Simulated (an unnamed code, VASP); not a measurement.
## Cross-check of Li2O between VASP and the unnamed code

One calculation is typed for both programs; each brings its own data sets and cutoff. How far apart do they land?

Main program and level: unnamed code; plane waves, with VASP 6.6.1 beside it; elastic constants at LDA and zone-centre phonons at LDA.

## Step 1: Starting point

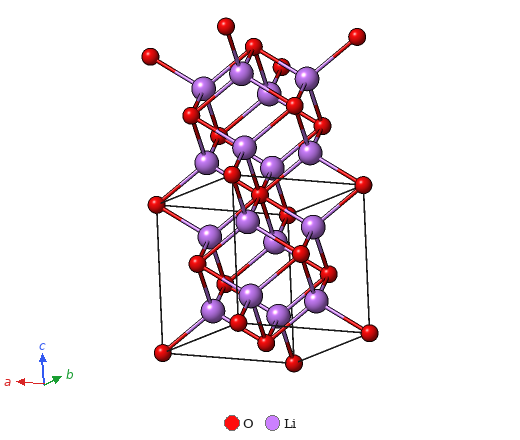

Start, viewed from a free direction; oxygen red, lithium purple. 1×1×2 cells are drawn. This picture shows the conventional cell, with its axes. Some periodic images of atoms are drawn too.

## Step 2: unnamed code: elastic constants, LDA

The unnamed code runs on its default PAW (the set named soft_2) files.

Elastic constants are differences of stresses under small strains, so they test the stress and the mesh.

Contents of input.yaml:

```yaml
crystal:
  lattice:
    - [0.0, 2.2424148269, 2.2424148269]
    - [2.2424148269, 0.0, 2.2424148269]
    - [2.2424148269, 2.2424148269, 0.0]
  atoms:
    - { symbol: O, position: [0.0, 0.0, 0.0] }
    - { symbol: Li, position: [0.75, 0.75, 0.75] }
    - { symbol: Li, position: [0.25, 0.25, 0.25] }
hamiltonian:
  xc: lda
  pseudopotentials: { kind: paw }
kpoints:
  mp_grid: { grid: [10, 10, 10] }
scf:
  occupations: { method: gaussian, width: 0.03 }
elastic:
  mode: relaxed_ion
  stencil: two_point
output:
  forces: true
  stress: true
```

Command:

```console
$ dft run input.yaml --threads 4 --pin off --max-ram 9216MiB --backend cpu --events-out ev --progress --plain --runs-dir out
```

Numbers of over 12 decimals in the logs are rounded to 6 here.

Log:

```text
Engine: dft, aarch64-unknown-linux-gnu
Pseudopotentials: kind: paw
Pseudopotential: O, paw, valence charge 6, recommended cutoff 420 eV (normal), O.paw
Pseudopotential: Li, paw, valence charge 3, recommended cutoff 420 eV (normal), Li.paw
Functional definition: SPW92
  exchange = slater_x
  correlation = pw_c
Crystal: 3 atoms, lattice volume = 22.552 Å³
Basis set: ecut = 420 eV, 459 PW (Γ)
Bands: 10, of which v1, the nominal top of the filled ones, is band 6 counted from 1 (5 counted from 0)
Symmetry: 48 space group operations
Space group: Fm-3m (ITA 225), of the structure as read, at distance tolerance 2.8e-5 Å
k-points: 47 of 1000
Non-local potential: O, projectors of the file, l = 0: 2, l = 1: 2, l = 2: 1
Non-local potential: Li, projectors of the file, l = 0: 3, l = 1: 2, l = 2: 1
PAW form: soft (Blöchl's): semilocal exchange-correlation on the pseudo side does not see the compensation charge
PAW frozen core: O, regenerated for the run's functional, and the local potential with it (the file was generated under x = pbe(κ = 0.804, μ = 0.219515), c = pbe(β = 0.066725))
PAW one-centre angular grid: O, 110 points (default); XC on 64 Gauss nodes
PAW one-centre angular grid: Li, 110 points (default); XC on 64 Gauss nodes
Initial density: superposition of atomic densities (neutral atoms: chi_scale 0, normalization atom), corrected by the library's trained network
Initial wavefunctions: pseudopotential atomic-orbital guess
Functional: x = slater, c = lda
SCF iter   1: F=—  HF=-961.945518 eV  |F-HF|=—  |Δ(HF+E_count)|=         —  Δρ=1.68e-2  dr2=5.46e-2  ethr=1.77e-3  ⟨swp⟩=4.5  Hψ=2654  notcnv=0
preconditioner: auto → none  [insulator: Δε(μ)=4.725 eV  Ē_g=16.292 eV  σ=0.030 eV  W_gap=1.00  n_scr=8 (ndim 8)  ℏωp=22.1 eV  f_vac=0.000  D(μ)=0.00/eV (n_scr^D=0)  ε∞_Penn≈2.8]
SCF iter   2: F=—  HF=-961.923834 eV  |F-HF|=—  |Δ(HF+E_count)|=   2.17e-2  Δρ=5.51e-3  dr2=6.20e-3  ethr=4.55e-4  ⟨swp⟩=2.0  Hψ=1007  notcnv=0
SCF iter   3: F=—  HF=-961.920629 eV  |F-HF|=—  |Δ(HF+E_count)|=   3.20e-3  Δρ=6.64e-4  dr2=5.16e-5  ethr=5.17e-5  ⟨swp⟩=2.1  Hψ=910  notcnv=0
SCF iter   4: F=—  HF=-961.920610 eV  |F-HF|=—  |Δ(HF+E_count)|=   1.95e-5  Δρ=5.26e-5  dr2=5.77e-7  ethr=4.30e-7  ⟨swp⟩=1.7  Hψ=572  notcnv=0
SCF iter   5: F=—  HF=-961.920612 eV  |F-HF|=—  |Δ(HF+E_count)|=   2.33e-6  Δρ=9.23e-6  dr2=9.92e-9  ethr=4.80e-9  ⟨swp⟩=2.2  Hψ=630  notcnv=0
SCF iter   6: F=—  HF=-961.920612 eV  |F-HF|=—  |Δ(HF+E_count)|=  1.35e-11  Δρ=8.15e-7  dr2=9.22e-11  ethr=8.27e-11  ⟨swp⟩=2.2  Hψ=622  notcnv=0
SCF iter   7: F=—  HF=-961.920612 eV  |F-HF|=—  |Δ(HF+E_count)|=  7.96e-13  Δρ=6.13e-8  dr2=4.83e-13  ethr=7.68e-13 (applied; sched 1.00e-12)  ⟨swp⟩=2.2  Hψ=619  notcnv=0
SCF iter   8: F=-961.920612 eV  HF=-961.920612 eV  |F-HF|=0.00e0  |Δ(HF+E_count)|=  1.14e-13  Δρ=1.54e-9  dr2=2.95e-16  ethr=1.00e-12  ⟨swp⟩=3.9  Hψ=1340  notcnv=0
SCF 1 converged in 8 iterations: F = -961.920612 eV  dr2 = 2.95e-16
  greatest PAW one-centre occupation: 1.001 electrons in one spin orbital (limit 2), on the Li atom at site 2 (counted from 0), in its partial waves of l = 0
Crystal: 3 atoms, lattice volume = 22.507 Å³
Symmetry: 16 space group operations
k-points: 102 of 1000
Initial density: handed on by an earlier stage of this run
Initial wavefunctions: those handed on with the density
iter 1 solved again at ethr=6.87e-8 eV; its pass at ethr=3.10e-3 eV (dr2=8.24e-6 eV) is discarded
SCF iter   1: F=—  HF=-961.920454 eV  |F-HF|=—  |Δ(HF+E_count)|=         —  Δρ=2.04e-4  dr2=7.64e-6  ethr=6.87e-8  ⟨swp⟩=2.0  Hψ=7397  notcnv=0
preconditioner: auto → none  [insulator: Δε(μ)=4.966 eV  Ē_g=16.455 eV  σ=0.030 eV  W_gap=1.00  n_scr=8 (ndim 8)  ℏωp=22.1 eV  f_vac=0.000  D(μ)=0.00/eV (n_scr^D=0)  ε∞_Penn≈2.8]
SCF iter   2: F=—  HF=-961.920453 eV  |F-HF|=—  |Δ(HF+E_count)|=   9.40e-7  Δρ=6.62e-5  dr2=8.40e-7  ethr=6.36e-8  ⟨swp⟩=1.6  Hψ=1202  notcnv=0
SCF iter   3: F=—  HF=-961.920452 eV  |F-HF|=—  |Δ(HF+E_count)|=   1.07e-6  Δρ=1.09e-5  dr2=1.81e-8  ethr=7.00e-9  ⟨swp⟩=1.7  Hψ=1231  notcnv=0
SCF iter   4: F=—  HF=-961.920452 eV  |F-HF|=—  |Δ(HF+E_count)|=   4.62e-9  Δρ=4.60e-7  dr2=2.58e-11  ethr=1.50e-10  ⟨swp⟩=1.5  Hψ=1266  notcnv=0
SCF iter   5: F=—  HF=-961.920452 eV  |F-HF|=—  |Δ(HF+E_count)|=  4.77e-12  Δρ=3.67e-8  dr2=1.17e-13  ethr=2.15e-13 (applied; sched 1.00e-12)  ⟨swp⟩=2.5  Hψ=1511  notcnv=0
SCF iter   6: F=-961.920452 eV  HF=-961.920452 eV  |F-HF|=2.27e-13  |Δ(HF+E_count)|=  1.14e-13  Δρ=2.29e-9  dr2=5.16e-16  ethr=1.00e-12  ⟨swp⟩=3.0  Hψ=2654  notcnv=0
SCF 2 converged in 6 iterations: F = -961.920452 eV  dr2 = 5.16e-16
Crystal: 3 atoms, lattice volume = 22.597 Å³
iter 1 solved again at ethr=4.27e-11 eV; its pass at ethr=3.10e-3 eV (dr2=5.12e-9 eV) is discarded
SCF iter   1: F=—  HF=-961.920759 eV  |F-HF|=—  |Δ(HF+E_count)|=         —  Δρ=1.29e-5  dr2=6.28e-9  ethr=4.27e-11  ⟨swp⟩=2.0  Hψ=7272  notcnv=0
preconditioner: auto → none  [insulator: Δε(μ)=4.961 eV  Ē_g=16.416 eV  σ=0.030 eV  W_gap=1.00  n_scr=8 (ndim 8)  ℏωp=22.1 eV  f_vac=0.000  D(μ)=0.00/eV (n_scr^D=0)  ε∞_Penn≈2.8]
SCF iter   2: F=—  HF=-961.920759 eV  |F-HF|=—  |Δ(HF+E_count)|=  6.96e-10  Δρ=5.62e-6  dr2=8.23e-10  ethr=4.27e-11  ⟨swp⟩=2.2  Hψ=1343  notcnv=0
[...]
relax step   1: F+E_penalty+E_count = -961.92066103 eV  Δ(F+E_penalty+E_count) = +0.000e0 eV  max|allowed force component| = 1.481e-3 eV/Å  Δτ_max = 0.0000 Å  (7 SCF iters, accepted)
[...]
relax step   2: F+E_penalty+E_count = -961.92066130 eV  Δ(F+E_penalty+E_count) = -2.692e-7 eV  max|allowed force component| = 2.376e-9 eV/Å  Δτ_max = 0.0002 Å  (9 SCF iters, accepted)
iter 1 solved again at ethr=1.00e-12 eV; its pass at ethr=3.10e-3 eV (dr2=3.10e-16 eV) is discarded
SCF iter   1: F=—  HF=-961.920661 eV  |F-HF|=—  |Δ(HF+E_count)|=         —  Δρ=4.11e-11  dr2=2.56e-19  ethr=1.00e-12  ⟨swp⟩=1.0  Hψ=11262  notcnv=0
iter 2 did not close the SCF: its close was put off for the readings that it lacked (scf_convergence_deferred on its scf_iter line)
SCF iter   2: F=-961.920661 eV  HF=-961.920661 eV  |F-HF|=1.14e-13  |Δ(HF+E_count)|=    0.00e0  Δρ=3.13e-11  dr2=1.48e-19  ethr=8.33e-16 (applied; sched 1.00e-12)  ⟨swp⟩=2.0  Hψ=2216  notcnv=0
iter 3 did not close the SCF: its close was put off for the readings that it lacked (scf_convergence_deferred on its scf_iter line)
SCF iter   3: F=-961.920661 eV  HF=-961.920661 eV  |F-HF|=3.41e-13  |Δ(HF+E_count)|=    0.00e0  Δρ=1.70e-11  dr2=4.37e-20  ethr=8.33e-16 (applied; sched 1.00e-12)  ⟨swp⟩=1.0  Hψ=1710  notcnv=0
iter 4 did not close the SCF: its close was put off for the readings that it lacked (scf_convergence_deferred on its scf_iter line)
SCF iter   4: F=-961.920661 eV  HF=-961.920661 eV  |F-HF|=1.14e-13  |Δ(HF+E_count)|=  1.14e-13  Δρ=9.77e-12  dr2=1.45e-20  ethr=8.33e-16 (applied; sched 1.00e-12)  ⟨swp⟩=1.0  Hψ=1710  notcnv=0
iter 5 did not close the SCF: its close was put off for the readings that it lacked (scf_convergence_deferred on its scf_iter line)
SCF iter   5: F=-961.920661 eV  HF=-961.920661 eV  |F-HF|=1.14e-13  |Δ(HF+E_count)|=    0.00e0  Δρ=6.95e-12  dr2=7.35e-21  ethr=8.33e-16 (applied; sched 1.00e-12)  ⟨swp⟩=1.0  Hψ=1710  notcnv=0
SCF iter   6: F=-961.920661 eV  HF=-961.920661 eV  |F-HF|=1.14e-13  |Δ(HF+E_count)|=  1.14e-13  Δρ=5.30e-12  dr2=4.27e-21  ethr=1.00e-12  ⟨swp⟩=1.0  Hψ=4104  notcnv=0
SCF 10 converged in 6 iterations: F = -961.920661 eV  dr2 = 4.27e-21
SCF converged after 8 iterations
Free energy (F): -961.920612 eV
Harris-Foulkes:  -961.920612 eV  (|F-HF|=0.00e0)
Internal energy: -961.920612 eV  (E = F + TS)
E sigma→0 (E₀):  -961.920612 eV
Fermi energy:    5.674024 eV
--- Per-component energies (eV) ---
  E_band       = -165.706031
  E_kinetic    = 223.321789
  E_local      = -545.566741  (includes V_loc(G=0)·N_el)
  E_nonlocal   = -15.449279
  E_hartree    = 178.234941
  E_xc         = -96.345535
  E_vxc        = -124.350667  (∫ρ·V_xc dr)
  E_paw        = -184.570068  (= ΣΔE_a)
  E_vpaw       = -60.133553  (= ΣTr[D̂ρ^β])
  E_aug_tail   = 0.002538  (compensation charges beyond the density's cutoff)
  E_ewald      = -521.645178
  E_core_change = 0.096921  (= ΣΔE_core)
  E_smearing   = -0.000000  (= −TS)
  E_closure    = -0.000000  (closes the sum)
  Σ components = -961.920612   (vs F -961.920612, Δ=0.00e0)
--- Forces (eV/Å), atoms counted from 1 ---
  atom   1  O     -0.00000000     0.00000000    -0.00000000
  atom   2  Li    -0.00000000     0.00000000    -0.00000000
  atom   3  Li    -0.00000000     0.00000000     0.00000000
  max |Σ_I F_I| component: 1.20e-16 eV/Å
--- Stress (GPa, compression-positive) ---
        0.561817       0.000000       0.000000
        0.000000       0.561817       0.000000
        0.000000       0.000000       0.561817
  P = ⅓ Tr σ = 0.5618 GPa (5.618 kbar)
--- Band table (eV; the first three rows and the last of 47) ---
  k-point 0: bands = ["-38.5225", "-38.0358", "-12.0557", "3.1894", "3.1894", "3.1894", "9.1158", "15.2878", "15.2878", "15.2878"]
  k-point 1: bands = ["-38.5084", "-38.0457", "-12.0376", "2.8254", "3.1350", "3.1350", "9.3718", "15.3623", "15.4509", "15.4509"]
  k-point 2: bands = ["-38.4681", "-38.0751", "-11.9882", "1.9755", "2.9974", "2.9974", "10.0314", "15.4275", "15.7551", "15.7551"]
  k-point 46: bands = ["-38.2730", "-38.2242", "-11.7944", "1.1317", "1.5657", "1.5877", "10.2087", "14.4503", "17.8687", "18.3714"]
--- Elastic constants: 2 strain directions × 2 members + reference (group order 48) ---
  dense FFT box of the reference and of every strained cell: 24×24×24
  strains applied: 11, 23; error gains: componentwise 1.00 (the most a stress slope's error grows in a printed constant), spectral 1.73 (1 for all six strains in a standard setting)
  C = ∂σ_k/∂η_j (tension-positive GPa; Voigt order 11 22 33 23 13 12):
       232.581     27.784     27.784     -0.000     -0.000      0.000
        27.784    232.581     27.784      0.000     -0.000      0.000
        27.784     27.784    232.581      0.000      0.000      0.000
         0.000     -0.000     -0.000     68.679     -0.000     -0.000
         0.000      0.000     -0.000      0.000     68.679      0.000
        -0.000      0.000     -0.000     -0.000     -0.000     68.679
  reference stress σ⁰ (GPa):     -0.562     -0.562     -0.562     -0.000     -0.000     -0.000
  C* (energy form; C + prestress term) asymmetry max|C*_kj − C*_jk| = 1.066e-14 GPa — a small one proves nothing (zero by symmetry where the batch's group is 432, −43m or m−3m); a large one is finite-difference/SCF noise where every solve meets its electron count
  moduli (Voigt/Reuss/Hill, GPa): K = 96.05/96.05/96.05   G = 82.17/79.10/80.63   E = 189.01   ν = 0.172
  mechanically stable: yes (min eigenvalue of sym C = 68.68 GPa)
  strain η (Voigt 11):  stress-route row diagonal C_11 = 232.58 GPa, energy-path curvature d²(F+E_count+ΔE)/dδ²/Ω₀ = 233.45 GPa
         δ    σ_11 (GPa)             F (eV)   n_scf  n_hpsi   n_pw
    -2.000e-3      -1.0285        -961.9204520       6   16489    459   relax 0 steps, max|allowed force component| 1.11e-16 eV/Å
     2.000e-3      -0.0981        -961.9207588       4   14725    459   relax 0 steps, max|allowed force component| 1.11e-16 eV/Å
  strain η (Voigt 23):  stress-route row diagonal C_44 = 68.68 GPa, energy-path curvature d²(F+E_count+ΔE)/dδ²/Ω₀ = 69.71 GPa
         δ    σ_23 (GPa)             F (eV)   n_scf  n_hpsi   n_pw
    -2.000e-3      -0.1374        -961.9206613       6   24734    459   relax 3 steps, max|allowed force component| 6.78e-9 eV/Å
     2.000e-3       0.1374        -961.9206613       6   24764    459   relax 2 steps, max|allowed force component| 2.38e-9 eV/Å
```

It took 8.5 s on 4 threads of Arm Neoverse N1, shared host; peak memory 0.32 GiB; 30 s of CPU time.

[end of part 1 of 3]

[Lines on the potential files, build, host, timing and source positions are cut from VASP's logs without a mark.]

[Logs are printed without paths, hosts, clocks, repeated set-up lines and the standing remarks that a program may print on its own settings, such as how far it seeks lower states.]

[Hosts, paths, dates, database ids (printed as entryN), source tags and the programs' standing remarks are cut or masked in the printed files.]
